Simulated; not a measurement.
## Run report: C₃H₉N₆Ru (charge +1), single-point calculation

- system: C₃H₉N₆Ru (Ru(fmdH)3), charge +1
- method: RKS HSE06/STO-3G

Some settings of this run were made unusual or wrong on purpose. The geometry comes from this level: PBE0-D4/def2-SVP.

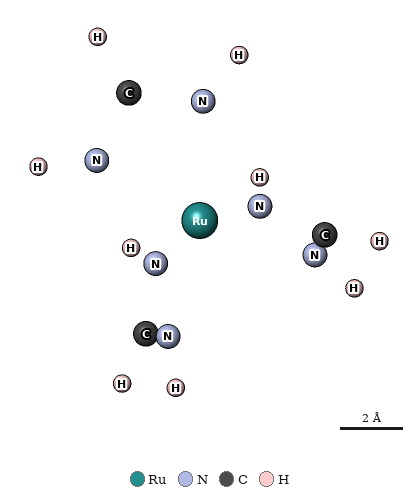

**Figure 1.** The input geometry (ball-and-stick view, seen at an oblique angle).

Input file:
```yaml
crystal:
  periodic: [false, false, false]
  atoms:
    - {symbol: Ru, position_ang: [0.001153, 0.000853, -0.000611]}
    - {symbol: N, position_ang: [0.920015, 0.159029, 3.802532]}
    - {symbol: C, position_ang: [3.363388, 0.010973, 3.362778]}
    - {symbol: N, position_ang: [3.804435, -0.141922, 0.919910]}
    - {symbol: H, position_ang: [0.257340, 0.667918, 5.521504]}
    - {symbol: H, position_ang: [4.840242, 0.013815, 4.840371]}
    - {symbol: H, position_ang: [5.524569, -0.649157, 0.259162]}
    - {symbol: N, position_ang: [-3.805950, 0.902790, -0.158185]}
    - {symbol: C, position_ang: [-3.377923, 3.347274, 0.004328]}
    - {symbol: N, position_ang: [-0.937334, 3.798944, 0.163017]}
    - {symbol: H, position_ang: [-5.520395, 0.234477, -0.674815]}
    - {symbol: H, position_ang: [-4.862413, 4.817223, 0.006076]}
    - {symbol: H, position_ang: [-0.285267, 5.518642, 0.682664]}
    - {symbol: N, position_ang: [0.176233, -3.800253, -0.924803]}
    - {symbol: C, position_ang: [0.013955, -3.358374, -3.366932]}
    - {symbol: N, position_ang: [-0.154152, -0.915889, -3.804278]}
    - {symbol: H, position_ang: [0.698927, -5.516791, -0.266645]}
    - {symbol: H, position_ang: [0.017422, -4.834257, -4.845508]}
    - {symbol: H, position_ang: [-0.674283, -0.255312, -5.520602]}
basis:
  gaussian: {orbitals: STO-3G}
total_charge: 1
hamiltonian: {xc: {name: HSE06}}
output: {forces: true}
```

Machine: 4 threads of Arm Neoverse V1, 23 GiB of memory available, shared host.

Command:
```bash
dft run in.yaml --threads 4 --pin off --events-out ev --progress --plain --max-ram 6963MiB
```

Output:
```
Functional definition: HSE06
  name "HSE06"
  cite "Heyd, Scuseria & Ernzerhof, J. Chem. Phys. 118, 8207 (2003) doi:10.1063/1.1564060"
  cite "Krukau, Vydrov, Izmaylov & Scuseria, J. Chem. Phys. 125, 224106 (2006) doi:10.1063/1.2404663"
  cite "Heyd & Scuseria, J. Chem. Phys. 120, 7274 (2004) doi:10.1063/1.1668634"
  cite "Ernzerhof & Perdew, J. Chem. Phys. 109, 3313 (1998) doi:10.1063/1.476928"
  cite "Perdew, Burke & Ernzerhof, Phys. Rev. Lett. 77, 3865 (1996) doi:10.1103/PhysRevLett.77.3865"
  parent pbe
  parameter a = 0.25
  parameter omega = 0.11/bohr
  # The whole range is PBE's own exchange, as in plane waves. The composition of these papers is wPBEh.
  exchange = pbe_x - a*pbe_x_sr(omega) + a*exact_x_sr(omega)
  correlation = pbe_c
1027 factors; integrals over basis functions are off by at most 1.0e-4 eV
160 factors; integrals over basis functions are off by at most 1.9e-7 eV
mean field evaluation 1: about -131314.8051 eV, gradient 1.6e2 eV
mean field evaluation 2: about -130397.0783 eV, gradient 2.2e2 eV
mean field evaluation 4: about -130634.5159 eV, gradient 2.1e2 eV
mean field evaluation 8: about -131622.1670 eV, gradient 4.1e1 eV
mean field evaluation 16: about -131634.6923 eV, gradient 6.8e-1 eV
mean field evaluation 32: about -131634.4013 eV, gradient 1.4e-1 eV
mean field evaluation 64: about -131634.4067 eV, gradient 1.4e-3 eV
mean field evaluation 96: about -131631.7404 eV, gradient 2.3e1 eV
mean field evaluation 128: about -131634.4053 eV, gradient 1.1e-2 eV
mean field evaluation 160: about -131634.4063 eV, gradient 7.0e-2 eV
mean field evaluation 192: about -131633.4741 eV, gradient 1.1e1 eV
mean field evaluation 224: about -131634.1773 eV, gradient 6.7e-1 eV
mean field -131634.40670428 eV, -4837.4752213768 hartree, gradient 2.9e-9 eV, S^2 0.000000; 10 other end points of the search recorded, 0 dependent functions left out
the calculation of the forces begins
reference -131634.40676511 eV, -4837.4752236124 hartree; 56, 56 occupied and 25, 25 virtual orbitals, 1027 factors
Total energy: -131634.40676511 eV, -4837.4752236124 hartree
Atom 0 at     0.001153     0.000853    -0.000611 Å, force    -0.000784    -0.092428    -0.094252 eV/Å
Atom 1 at     0.920015     0.159029     3.802532 Å, force     1.382756     1.002435     3.384951 eV/Å
Atom 2 at     3.363388     0.010973     3.362778 Å, force     0.343406    -0.048465     0.379072 eV/Å
Atom 3 at     3.804435    -0.141922     0.919910 Å, force     3.411705    -0.969545     1.325000 eV/Å
Atom 4 at     0.257340     0.667918     5.521504 Å, force     2.128464    -1.322807    -4.602516 eV/Å
Atom 5 at     4.840242     0.013815     4.840371 Å, force    -3.070146     0.017995    -3.039562 eV/Å
Atom 6 at     5.524569    -0.649157     0.259162 Å, force    -4.606503     1.323460     2.123715 eV/Å
Atom 7 at    -3.805950     0.902790    -0.158185 Å, force    -3.412768     1.310247    -0.979145 eV/Å
Atom 8 at    -3.377923     3.347274     0.004328 Å, force    -0.346284     0.375906    -0.047586 eV/Å
Atom 9 at    -0.937334     3.798944     0.163017 Å, force    -1.402044     3.372312     1.013704 eV/Å
Atom 10 at    -5.520395     0.234477    -0.674815 Å, force     4.589220     2.144076     1.349277 eV/Å
Atom 11 at    -4.862413     4.817223     0.006076 Å, force     3.085520    -3.023741     0.019803 eV/Å
Atom 12 at    -0.285267     5.518642     0.682664 Å, force    -2.100451    -4.607278    -1.352351 eV/Å
Atom 13 at     0.176233    -3.800253    -0.924803 Å, force     0.840654    -3.362386    -1.347084 eV/Å
Atom 14 at     0.013955    -3.358374    -3.366932 Å, force     0.000113    -0.346506    -0.347404 eV/Å
Atom 15 at    -0.154152    -0.915889    -3.804278 Å, force    -0.829260    -1.342165    -3.365301 eV/Å
Atom 16 at     0.698927    -5.516791    -0.266645 Å, force    -1.277027     4.627581    -2.103562 eV/Å
Atom 17 at     0.017422    -4.834257    -4.845508 Å, force    -0.007588     3.052073     3.057161 eV/Å
Atom 18 at    -0.674283    -0.255312    -5.520602 Å, force     1.271016    -2.110763     4.626083 eV/Å
Dipole moment:    -0.000844     0.071332     0.072410 e Å
```

What the run reported:

- outcome: converged
- total energy: −131634.4068 eV
- SCF solution under orbital rotations: stable
- largest force (length of the vector): 5.242 eV/Å
- wall time: 1.7 min (CPU time 6.7 min)
- peak memory: 0.41 GiB

What went wrong:

A setting was made wrong on purpose: the coordinates are scaled as if typed in the wrong unit. The program still converged, but the numbers can't be taken as results for the intended system.
